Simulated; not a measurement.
## Run report: FeCo, single-point calculation

System: FeCo (P2/m, 2 atoms in the cell).
Method: DFT PBEsol, scalar-relativistic, plane waves, PAW, PAW set soft_1, spin-polarised.

The structure derives from an entry of the Crystallography Open Database. Figures and captions count atoms from 1; the log counts them from 0 in places.

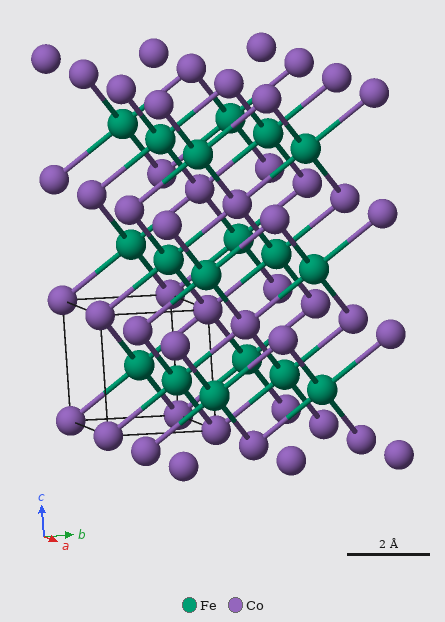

Fig. 1: The structure (ball-and-stick view of the cell of the calculation, set on other vectors, repeated 3 × 2 × 3, seen slightly off an axis). An atom can appear more than once, as a periodic image.

## Input file
```yaml
crystal:
  lattice:
    - [2.6600198715, -0.2800020917, 0.0]
    - [-0.2800020917, 2.9400219633, 0.0]
    - [0.0, 0.0, 2.8000209174]
  atoms:
    - { symbol: Fe, position: [0.5, 0.5, 0.5], spin: 2.99 }
    - { symbol: Co, position: [0.0, 0.0, 0.0], spin: 1.98 }
basis:
  ecutwfc: 520.0
kpoints:
  mp_grid: { grid: [16, 16, 16] }
hamiltonian:
  xc: pbesol
  pseudopotentials: { kind: paw, paw: { folder: soft_1 } }
scf:
  occupations: { method: gaussian, width: 0.15 }
output:
  forces: true
  stress: true
  eigenvalues: true
  populations: true
magnetization:
  spin_polarized: true
```

Run on 2 threads of Arm Neoverse N1, 98 GiB of memory available, shared host.

Launched with:
```bash
dft run input.yaml --threads 2 --pin off --max-ram 4096MiB --backend cpu --events-out ev --progress --plain --runs-dir out
```

## Log
```
Warning: [file] the record states the generating functional pbe (its physics header spells it `PBE`), which answers neither for hamiltonian.xc's functional nor for the pbesol family's — results may be inconsistent (PPs are generated against a specific XC)
Warning: [file] the record states the generating functional pbe (its physics header spells it `PBE`), which answers neither for hamiltonian.xc's functional nor for the pbesol family's — results may be inconsistent (PPs are generated against a specific XC)
Engine: dft, aarch64-unknown-linux-gnu
Pseudopotentials: kind: paw
Pseudopotential: Fe, paw, valence charge 16, recommended cutoff 420 eV (normal), [file]
Pseudopotential: Co, paw, valence charge 17, recommended cutoff 420 eV (normal), [file]
Functional definition: PBEsol
  exchange = pbesol_x
  correlation = pbesol_c
Crystal: 2 atoms, lattice volume = 21.678 Å³
Basis set: ecut = 520 eV, 589 PW (Γ), exchange–correlation on 40×48×48 points (8 copies of the dense FFT grid, shifted against one another)
Bands: 23, of which v1, the nominal top of the filled ones, is band 17 counted from 1 (16 counted from 0)
Symmetry: 4 space group operations
Space group: P2/m (ITA 10), of the structure as read, at distance tolerance 2.8e-5 Å
Magnetic group: BNS 10.42 (UNI 49), of the structure as read, at distance tolerance 2.8e-5 Å
k-points: 1170 of 4096
Non-local potential: Fe, projectors of the file, l = 0: 3, l = 1: 2, l = 2: 3, l = 3: 1
Non-local potential: Co, projectors of the file, l = 0: 3, l = 1: 2, l = 2: 3, l = 3: 1
PAW form: soft (Blöchl's): semilocal exchange-correlation on the pseudo side does not see the compensation charge
PAW frozen core: Fe, regenerated for the run's functional, and the local potential with it (the file was generated under x = pbe(κ = 0.804, μ = 0.2195149727645171), c = pbe(β = 0.06672455060314922))
PAW frozen core: Co, regenerated for the run's functional, and the local potential with it (the file was generated under x = pbe(κ = 0.804, μ = 0.2195149727645171), c = pbe(β = 0.06672455060314922))
PAW one-centre angular grid: Fe, 590 points (default); XC on 64 Gauss nodes
PAW one-centre angular grid: Co, 590 points (default); XC on 64 Gauss nodes
Initial density: superposition of atomic densities (chi_scale 0.1, normalization cell)
Starting moments: Σ|m| = 4.97 μB on 2 of 2 sites
Initial wavefunctions: pseudopotential atomic-orbital guess
Functional: x = pbesol(κ = 0.804, μ = 0.12345679012345678), c = pbesol(β = 0.046)
SCF iter   1: F=—  HF=-9540.932745 eV  |F-HF|=—  |Δ(HF+E_count)|=         —  Δρ=7.56e-2 (↑6.06e-2 ↓7.56e-2)  dr2=2.32e0  dr2_m=1.48e-1  M=4.422 μB ∫|m|=4.477 μB  β_m=0.30  ethr=3.10e-3  ⟨swp⟩=5.2  Hψ=202675  notcnv=0
Mixer restart at iter 1: flushing history
preconditioner: auto → none  [metal: Δε(μ)=0.001 eV  Ē_g=9.008 eV  σ=0.150 eV  W_gap=0.00  n_scr=8 (ndim 8)  ℏωp=32.9 eV  f_vac=0.000  D(μ)=1.77/eV (n_scr^D=22)  sad-step TF]
SCF iter   2: F=—  HF=-9540.083030 eV  |F-HF|=—  |Δ(HF+E_count)|=   8.50e-1  Δρ=3.63e-2 (↑1.88e-2 ↓3.63e-2)  dr2=2.46e-1  dr2_m=8.41e-2  M=4.519 μB ∫|m|=4.601 μB  β_m=0.35  ethr=3.10e-3  ⟨swp⟩=3.1  Hψ=105006  notcnv=0  defer=3089
SCF iter   3: F=—  HF=-9540.674280 eV  |F-HF|=—  |Δ(HF+E_count)|=   5.91e-1  Δρ=2.02e-2 (↑2.02e-2 ↓1.52e-2)  dr2=5.03e-2  dr2_m=3.96e-2  M=4.485 μB ∫|m|=4.600 μB  β_m=0.44  ethr=7.47e-4  ⟨swp⟩=2.3  Hψ=80100  notcnv=0  defer=3089
SCF iter   4: F=—  HF=-9541.124453 eV  |F-HF|=—  |Δ(HF+E_count)|=   4.50e-1  Δρ=2.86e-2 (↑2.01e-2 ↓2.86e-2)  dr2=3.09e-1  dr2_m=1.50e-2  M=4.411 μB ∫|m|=4.543 μB  β_m=0.37  ethr=1.52e-4  ⟨swp⟩=2.4  Hψ=103697  notcnv=0  defer=3073
SCF iter   5: F=—  HF=-9541.331124 eV  |F-HF|=—  |Δ(HF+E_count)|=   2.07e-1  Δρ=1.14e-2 (↑8.75e-3 ↓1.14e-2)  dr2=4.11e-2  dr2_m=4.78e-3  M=4.374 μB ∫|m|=4.522 μB  β_m=0.69  ethr=1.52e-4  ⟨swp⟩=2.0  Hψ=101631  notcnv=0  defer=3021
SCF iter   6: F=—  HF=-9541.488094 eV  |F-HF|=—  |Δ(HF+E_count)|=   1.57e-1  Δρ=2.28e-3 (↑1.08e-3 ↓2.28e-3)  dr2=7.90e-4  dr2_m=4.05e-4  M=4.305 μB ∫|m|=4.478 μB  β_m=0.67  ethr=1.24e-4  ⟨swp⟩=2.0  Hψ=94142  notcnv=0  defer=2986
SCF iter   7: F=—  HF=-9541.488868 eV  |F-HF|=—  |Δ(HF+E_count)|=   7.75e-4  Δρ=1.34e-3 (↑7.51e-4 ↓1.34e-3)  dr2=3.39e-4  dr2_m=1.42e-4  M=4.302 μB ∫|m|=4.476 μB  β_m=0.84  ethr=2.39e-6  ⟨swp⟩=2.3  Hψ=88150  notcnv=0  defer=2943
SCF iter   8: F=—  HF=-9541.489255 eV  |F-HF|=—  |Δ(HF+E_count)|=   3.87e-4  Δρ=2.95e-4 (↑1.39e-4 ↓2.95e-4)  dr2=2.15e-5  dr2_m=1.72e-6  M=4.299 μB ∫|m|=4.474 μB  β_m=0.82  ethr=1.03e-6  ⟨swp⟩=2.0  Hψ=68351  notcnv=0  defer=2944
SCF iter   9: F=—  HF=-9541.489250 eV  |F-HF|=—  |Δ(HF+E_count)|=   4.94e-6  Δρ=3.86e-5 (↑2.80e-5 ↓3.86e-5)  dr2=7.40e-7  dr2_m=1.87e-8  M=4.298 μB ∫|m|=4.473 μB  β_m=0.91  ethr=6.53e-8  ⟨swp⟩=2.0  Hψ=69357  notcnv=0  defer=2944
SCF iter  10: F=—  HF=-9541.489250 eV  |F-HF|=—  |Δ(HF+E_count)|=   3.57e-8  Δρ=6.29e-6 (↑3.35e-6 ↓6.29e-6)  dr2=1.62e-8  dr2_m=7.54e-10  M=4.298 μB ∫|m|=4.473 μB  β_m=0.82  ethr=2.24e-9  ⟨swp⟩=2.3  Hψ=72461  notcnv=0  defer=2944
SCF iter  11: F=-9541.489250 eV  HF=-9541.489250 eV  |F-HF|=1.67e-9  |Δ(HF+E_count)|=   1.07e-9  Δρ=2.33e-6 (↑1.75e-6 ↓2.33e-6)  dr2=2.28e-9  dr2_m=5.52e-11  M=4.298 μB ∫|m|=4.473 μB  ethr=4.92e-11  ⟨swp⟩=4.8  Hψ=197617  notcnv=0
SCF 1 converged in 11 iterations: F = -9541.489250 eV  dr2 = 2.28e-9
  greatest PAW one-centre occupation: 1.002 electrons in one spin orbital (limit 2), on the Co atom at site 1 (counted from 0), in its partial waves of l = 1
```

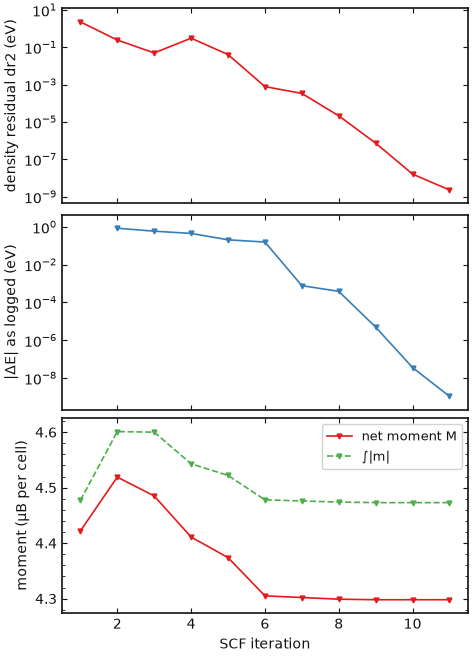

Fig. 2: Convergence of the self-consistent field: density residual dr2, size of the energy change and magnetic moment against the SCF iteration. The residual comes down, with one marked jump up, by a factor of about 6, at step 4. The net moment goes from 4.4 to 4.3 μB per cell.

```
the search or the solves at the SCF's close seem to have found levels that the self-consistency loop had missed (the run counts 2). By its estimate they hold under 1e-12 electrons; where the run keeps them, the occupations were computed again with them
SCF converged after 11 iterations
Magnetization: 4.2984 μB (18.6492 up, 14.3508 down)
Absolute magnetization: 4.4746 μB (∫|ρ↑−ρ↓|, with the PAW one-centre terms)
Spin contamination: 0.0571 ħ² per cell (⟨S²⟩ above its minimum at these occupations)
Per-site moments (μB) at R_I (Å): [(2.590822968696128, 0.9356639281673401), (1.716348196395595, 0.9356639281673401)]
Free energy (F): -9541.489250 eV
Harris-Foulkes:  -9541.489250 eV  (|F-HF|=1.67e-9)
Internal energy: -9541.469991 eV  (E = F + TS)
E sigma→0 (E₀):  -9541.479621 eV
Entropy (-TS):   -0.019259 eV (-9.630 meV/atom)
Fermi energy:    19.382543 eV
--- Per-component energies (eV) ---
  E_band       = -442.785169
  E_kinetic    = 624.354883
  E_local      = -4753.200071  (includes V_loc(G=0)·N_el)
  E_nonlocal   = 729.878119
  E_hartree    = 2048.489617
  E_xc         = -202.372400
  E_vxc        = -261.233748  (∫ρ·V_xc dr)
  E_paw        = -2890.840415  (= ΣΔE_a)
  E_vpaw       = -879.558469  (= ΣTr[D̂ρ^β])
  E_aug_tail   = -0.000895  (compensation charges beyond the density's cutoff)
  E_ewald      = -5098.146449
  E_core_change = 0.367622  (= ΣΔE_core)
  E_smearing   = -0.019259  (= −TS)
  E_closure    = 0.000000  (closes the sum)
  Σ components = -9541.489250   (vs F -9541.489250, Δ=0.00e0)
--- Forces (eV/Å), atoms counted from 1 ---
  atom   1  Fe     0.00000000     0.00000000     0.00000000
  atom   2  Co    -0.00000000    -0.00000000     0.00000000
  max |Σ_I F_I| component: 2.45e-29 eV/Å
--- Stress (GPa, compression-positive) ---
       10.460439      27.795949      -0.000000
       27.795961       5.195241       0.000000
       -0.000000       0.000000      11.019562
  P = ⅓ Tr σ = 8.8917 GPa (88.917 kbar)
--- Band table (eV; the first three rows and the last of 2340) ---
  k-point 0 ↑: bands = ["-76.6555", "-69.0568", "-40.1620", "-40.0452", "-39.9316", "-35.2221", "-35.1861", "-35.1760", "9.9450", "13.5353", "13.9823", "15.3732", "15.9055", "17.1782", "17.6441", "17.9870", "18.0734", "18.6502", "19.6245", "27.3885", "28.6685", "31.4080", "33.8638"]
  k-point 1 ↑: bands = ["-76.6553", "-69.0566", "-40.1614", "-40.0468", "-39.9314", "-35.2222", "-35.1894", "-35.1761", "10.0283", "13.5765", "14.0148", "15.3874", "15.9330", "17.1637", "17.6143", "17.9470", "18.0716", "18.6239", "19.5187", "27.5621", "28.0642", "31.5515", "34.0224"]
  k-point 2 ↑: bands = ["-76.6548", "-69.0560", "-40.1596", "-40.0514", "-39.9310", "-35.2226", "-35.1986", "-35.1766", "10.2754", "13.6944", "14.1112", "15.4312", "16.0144", "17.1232", "17.5222", "17.8347", "18.0697", "18.5462", "19.2297", "26.7006", "28.0553", "31.9723", "34.2329"]
  k-point 1169 ↓: bands = ["-74.5477", "-65.9772", "-38.1193", "-38.0544", "-37.9694", "-32.3392", "-32.2929", "-32.2374", "16.3016", "16.6183", "16.6227", "16.9805", "16.9855", "17.4284", "19.7103", "20.0245", "20.7421", "21.0237", "26.9381", "26.9846", "27.4122", "27.7096", "30.0909"]
--- Löwdin populations: 2 sites ---
  site symbol       q [e]    m [muB]
     0     Fe     15.7719     2.6957
     1     Co     16.7689     1.7199
  spilling = 0.013915 (of n_electrons = 33.000000)
```

## File populations.tsv
```
# site	symbol	l	j	q_up	q_dn
# orbitals = lowdin
# n_electrons = 33.000000
# spilling = 0.013915
0	Fe	0_3S	-	0.991307	0.991833
0	Fe	0_4S	-	0.472147	0.486087
0	Fe	1_3P	-	2.997864	2.997314
0	Fe	2_3D	-	4.772464	2.062857
1	Co	0_3S	-	0.998553	0.998613
1	Co	0_4S	-	0.463307	0.480609
1	Co	1_3P	-	2.998091	2.997079
1	Co	2_3D	-	4.784464	3.048208
```

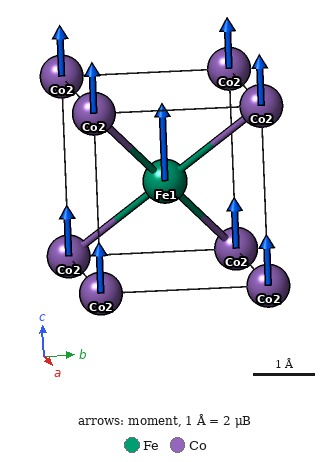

Fig. 3: Magnetic moments of the sites as blue arrows (ball-and-stick view of the cell of the calculation, set on other vectors, seen slightly off an axis; atoms are numbered from 1 in the order of the input); small moments hardly show. The run is collinear, so the axis drawn is arbitrary. Site moments: Fe1 (2.59 μB); Co2 (1.72 μB). They are counted near the atoms and needn't add up to the moment of the cell.

## Results in brief

| quantity | value |
| --- | --- |
| outcome | converged |
| space group (tolerance 0.01 Å) | P2/m (10) |
| electrons treated | 33 |
| free energy | −9541.4893 eV |
| Fermi energy | 19.383 eV |
| gap on the k-point mesh | none (metallic) |
| net moment of the cell | 4.30 μB |
| integrated absolute moment | 4.47 μB |
| pressure | 8.89 GPa |
| largest force (length of the vector) | under 0.001 eV/Å |
| wall time | 2.1 min (CPU time 4 min) |
| peak memory | 1.3 GiB |

## Remarks

The electronic state found may not be the lowest one. The program warns: the PAW datasets were made with another functional.
